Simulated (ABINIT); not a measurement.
# Electron–phonon coupling in Al

Aluminum (Al), cubic, space group Fm3̄m (No. 225), with a = 4.039 Å. Computed with PBE in ABINIT: phonons by linear response on 4 × 4 × 4 wavevectors, at the computed lattice constants.

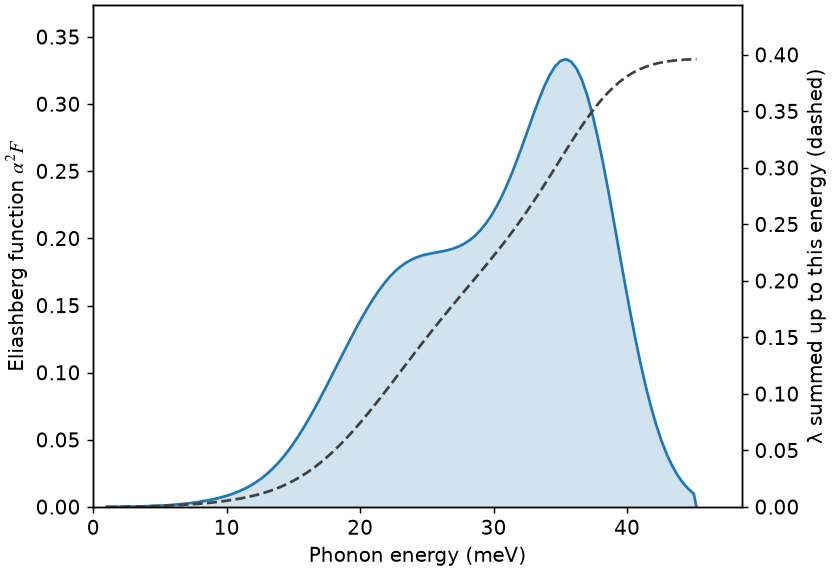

α²F counts the phonons at each energy, weighted by how strongly they scatter electrons at the Fermi level; λ is twice the integral of α²F(ω)/ω. The dashed line ends at λ = 0.39. Half of it comes from phonons under 28.3 meV, although α²F peaks at 35.4 meV: each phonon counts with one over its energy. The logarithmic mean of the phonon energies, weighted by the coupling, is 26.4 meV. With μ* = 0.1 for the Coulomb repulsion the Allen–Dynes formula turns these numbers into a superconducting transition near 1 K, an estimate that depends strongly on λ and μ*. The measured transition lies at 1.18 K.

Measured cost of this study's runs, whether or not they are used above (ABINIT, PBE, Al, 1 atom, cutoff 16 Ha), all on 2 MPI ranks of Intel Xeon 6975P-C (Granite Rapids), shared host:

| run | k-mesh | q-mesh | wall time |
| --- | --- | --- | --- |
| single point | 12×12×12 | – | 2.3 s |
| phonons by linear response | 12×12×12 | 4×4×4 | 3.1 min |
| electron-phonon coupling | 36×36×36 | 4×4×4 | 4.5 min |

Each time is that of one step. Some steps read the files of earlier runs, which need not all be listed here.
